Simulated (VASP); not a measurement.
# Density of states of Al₂Pt

Al₂Pt, cubic, space group Fm3̄m (No. 225); a = 5.969 Å. Computed with revPBE in VASP (10 × 10 × 10 k-points). The cell was relaxed with revPBE. Zero is the Fermi level.

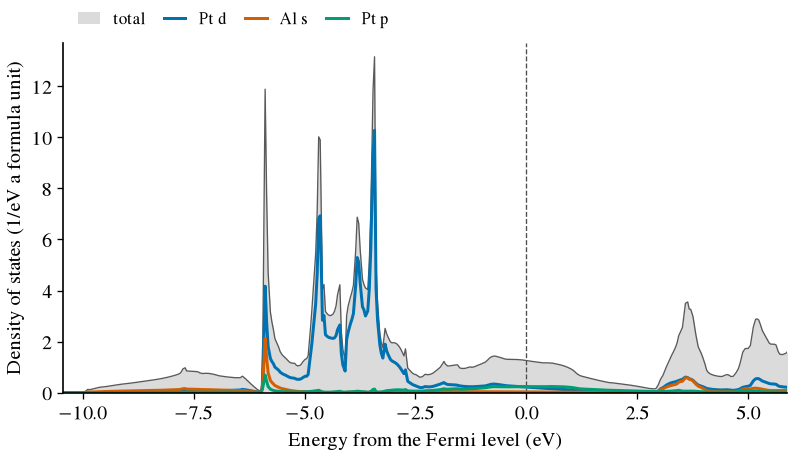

At the Fermi level there are 1.3 states per eV and formula unit. From about −9.9 eV up to zero the filled states follow one another without a break and hold 16 electrons a formula unit; taken together they are mainly Pt d (about 50 %). Shares are parts of the total, and like the curves by orbital they count only what lies inside spheres round the atoms. No spin–orbit coupling is included, which for Pt changes the states noticeably.

The run (VASP, SCF and DOS, revPBE, Al2Pt, 3 atoms, k-mesh 10×10×10, cutoff 400 eV) took 31 s on 1 MPI rank of Intel Xeon Platinum 8488C (Sapphire Rapids), shared host.
